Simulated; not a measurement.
The calculation's input:

```
crystal:
  lattice:
    - [0.0, 2.164, 2.13154]
    - [2.164, 0.0, 2.13154]
    - [2.164, 2.164, 0.0]
  atoms:
    - { symbol: Ti, position: [0.0, 0.0, 0.0] }
    - { symbol: C, position: [0.5, 0.5, 0.5] }
basis:
  ecutwfc: 420
kpoints:
  mp_grid: { grid: [18, 18, 18] }
hamiltonian:
  xc: pbesol
scf:
  occupations: { method: gaussian, width: 0.15 }
output:
  forces: true
  stress: true
  eigenvalues: true
  write_density: true
  write_potential: true
  elf: true
  volumetric_format: npy
```

Launched as:

```sh
dft run input.yaml --threads 1 --pin off --max-ram 2560MiB --backend cpu --events-out ev --progress --plain --runs-dir out
```

Below, planes, directions and counts refer to the conventional cell (a = 3.06 Å, b = 3.06 Å, c = 4.26 Å, α = 90.00°, β = 90.00°, γ = 90.00°).

Space group I4/mmm; changed on purpose from its base cell (strain +0.000 along x and y, -0.015 along z, atoms carried along); computed pressure about −2 GPa in this cell; computed without spin polarisation.

All numbers below come from DFT PBEsol, scalar-relativistic, plane waves, PAW.

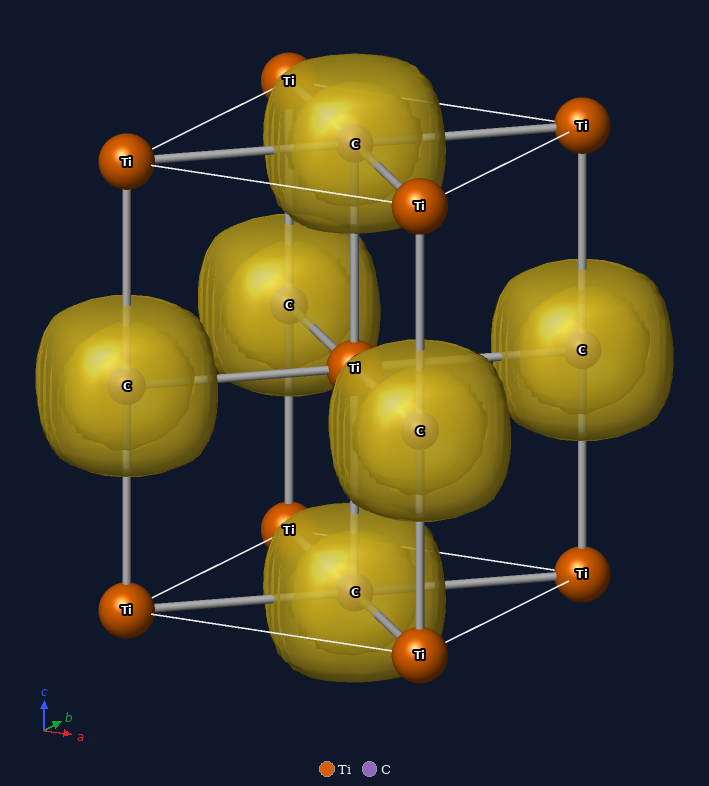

TiC. Isosurface of the electron localisation function at 0.75 (yellow), seen at an oblique angle. Only the valence region is drawn (cores and ρ < 0.01 e/Å³ removed). Sticks mark near contacts.

Core electrons are frozen (PAW), and the valence fields are smoothed inside the atomic spheres.

Question: What do the ELF domains correspond to?

Answer: The ELF exceeds this value in two regions wrapped around C (the valence shell of each), counted in one cell of 4 atoms. Any copies at cell faces, edges or corners count once.

Values along the shortest contacts:
Ti–C (2.13 Å): the ELF peaks at about 0.80 in the valence shell of C, 0.7 Å from its nucleus, and is about 0.30 at the midpoint.

Question: Does the calculation give a band gap?

Answer: It is gapless in this calculation (a metal or semimetal).

Timing: the PBEsol single point behind this (2 atoms in its input) needed 20 s of wall time on one thread of Intel Xeon at 2.5 GHz (Skylake/Cascade Lake), with a peak memory of 0.43 GiB. The host was shared with other jobs. The program was a development build.
